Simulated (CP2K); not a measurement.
System: YN, space group F-43m (No. 216).

Structure:
```xyz
2
Lattice="3.7448 0.0000 0.0000 1.8724 3.2431 0.0000 1.8724 1.0810 3.0576" Properties=species:S:1:pos:R:3 pbc="T T T"
Y     0.0000    0.0000    0.0000
N     1.8724    1.0810    0.7644
```

Calculation (CP2K 2026.2): DFT in Gaussian orbitals with a plane-wave density, no spin polarisation; energies at scaled volumes of the given cell, shape and fractions fixed, counted from the fit's minimum, third-order Birch-Murnaghan fit. Level: PBE.

k mesh 9×9×9; occupations Fermi–Dirac; smearing width 0.05 eV; potentials GTH PBE with UZH TZVP basis; density cutoff 6123 eV; program settings ngrids 4, basis sets Y TZVP-MOLOPT-PBE-GTH-q11, basis sets N TZVP-MOLOPT-PBE-GTH-q5, cutoff ry 450 Ry, rel cutoff ry 60 Ry.

What does the calculation give for the energy and pressure against volume? The volume takes the values 17.45, 17.82, 18.20, 18.57, 18.94, 19.31, 19.68 Å³/atom.

A third-order Birch–Murnaghan fit gives V0 = 18.45 Å³/atom, B0 = 113 GPa and B′ = 3.9. The energy is 20.50 meV/atom at volume 17.45 Å³/atom and 26.16 meV/atom at 19.68 Å³/atom; the lowest computed point is at volume 18.57 Å³/atom (0.26 meV/atom), and no other minimum shows. The pressure falls from 6.92 GPa at volume 17.45 Å³/atom to −6.43 GPa at 19.68 Å³/atom, and changes sign near 18.45 Å³/atom.

| volume (Å³/atom) | energy (meV/atom) | pressure (GPa) |
| --- | --- | --- |
| 17.45 | 20.50 | 6.92 |
| 17.82 | 7.76 | 4.12 |
| 18.20 | 1.21 | 1.58 |
| 18.57 | 0.26 | −0.72 |
| 18.94 | 4.46 | −2.82 |
| 19.31 | 13.22 | −4.71 |
| 19.68 | 26.16 | −6.43 |

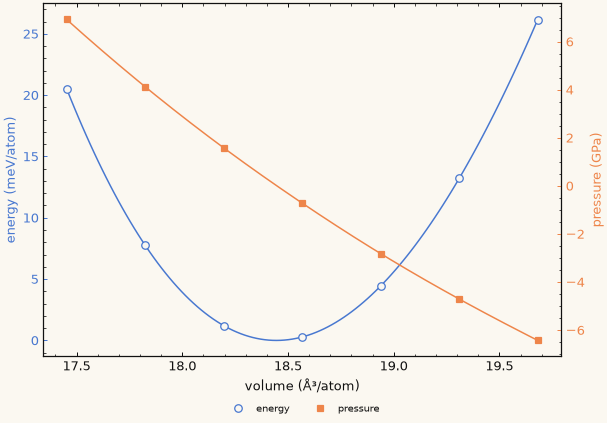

Run time: the PBE equation of state behind this (2 atoms in its input) took 11 min on one thread of Intel Xeon Platinum 8375C (Ice Lake). The host was shared with other jobs, which can slow a run.
